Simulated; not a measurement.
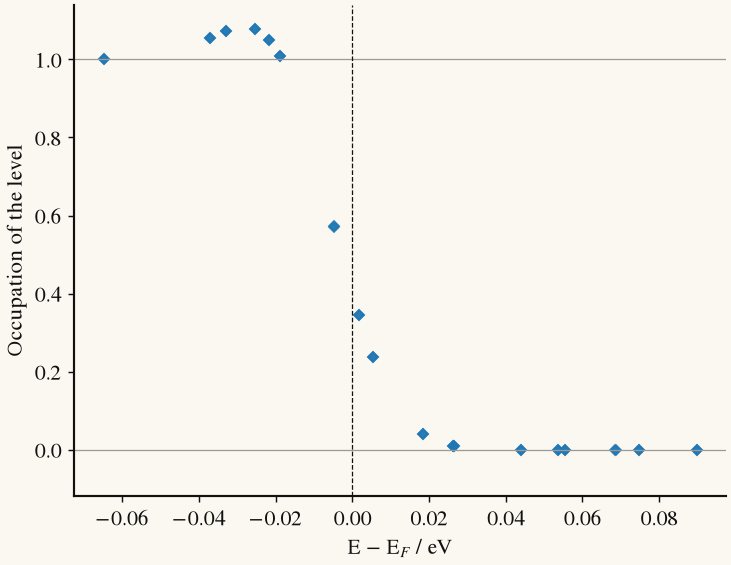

Occupations of the one-electron levels of the k mesh against their energy, from a run on Cr2SbAs, space group P-6m2 (No. 187), 4 atoms in the cell, with the program.

Which smearing scheme was used (Fermi-Dirac, Gaussian, Methfessel-Paxton or cold), and about what width?

cold (Marzari-Vanderbilt) smearing with a width of 0.02 eV. The occupations overshoot 1 below the Fermi level (up to 1.08) but never turn negative, and they are not symmetric about it.

The run behind this (4 atoms in its input) took 3.3 min of wall time on one thread of Arm Neoverse V2. The host was shared with other jobs. The program was a development build.
